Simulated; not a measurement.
# Relaxation around a Li interstitial in LiTaO₃

A Li interstitial in LiTaO₃, a crystal with space group R3c: neutral, in a supercell of 81 atoms whose total spin moment was set to 1 μB. The atoms were relaxed with PBEsol.

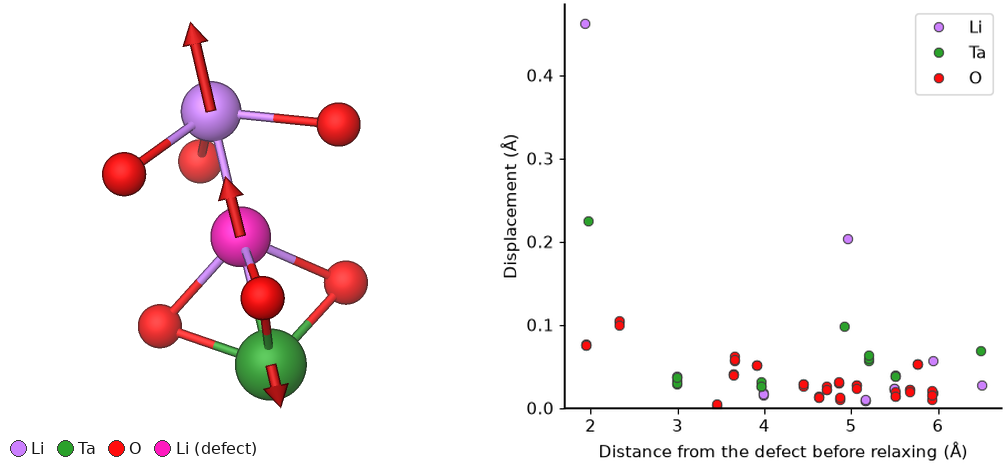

Left: the surroundings of the defect before relaxing, with arrows 3 times as long as the displacements. Right: how far each other atom moves.

The nearest neighbours of the Li atom are one Li, three O and one Ta. Their distance from it grows from 1.94 to 2.15 Å on average. Three O from farther out come as near as that, 2.07–2.08 Å away. Li itself leaves the site's centre by 0.31 Å. The largest displacement of another atom is 0.46 Å; beyond 5.1 Å, half the shortest distance between a defect and its periodic image, no atom moves by more than 0.07 Å.

Cost of the run (relaxation of atoms, PBEsol, spin-polarised, Li17Ta16O48, 81 atoms, k-mesh 1×1×1, cutoff 420 eV): 4.6 min of wall time on 4 threads of Arm Neoverse V1, shared host.
